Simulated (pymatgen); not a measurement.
# Which form of CaNi₅?

CaNi₅ is shown here in two structures: hexagonal P6/mmm with a = 4.875 Å and c = 3.895 Å, and orthorhombic Imma with a = 7.824 Å, b = 8.500 Å and c = 4.956 Å; both cells were computed by DFT. Both patterns are computed, not measured: kinematic X-ray intensities for Fe Kα radiation (1.9373 Å) from 5° to 80°, with B factors of 0.5 to 0.6 Å² and neutral spherical atoms. Lines under 0.5 % of the strongest are left out.

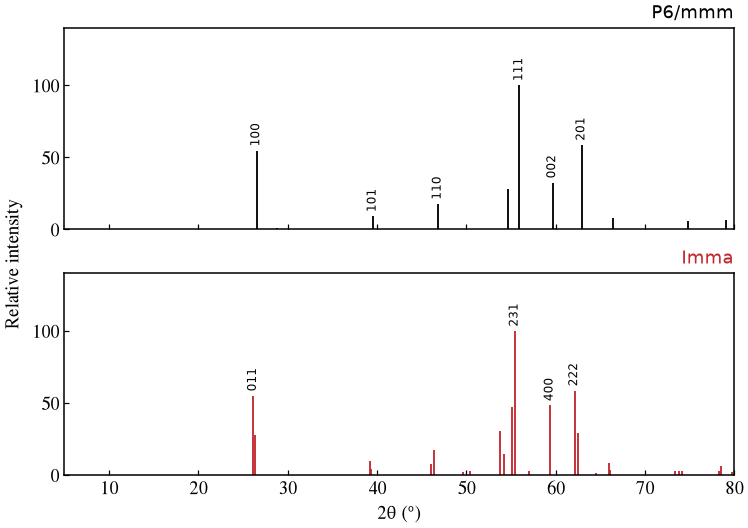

A line at 62.11° (59 %) points to Imma: P6/mmm has none within 0.6° of it. The P6/mmm form takes 13.4 Å³ an atom, the Imma form 13.7 Å³. The simulation doesn't tell which of the two is stable.

What the underlying runs cost (pymatgen, X-ray powder pattern, CaNi5): 2 runs, 1.4 s each, on 1 thread of Arm Neoverse V1, shared host.
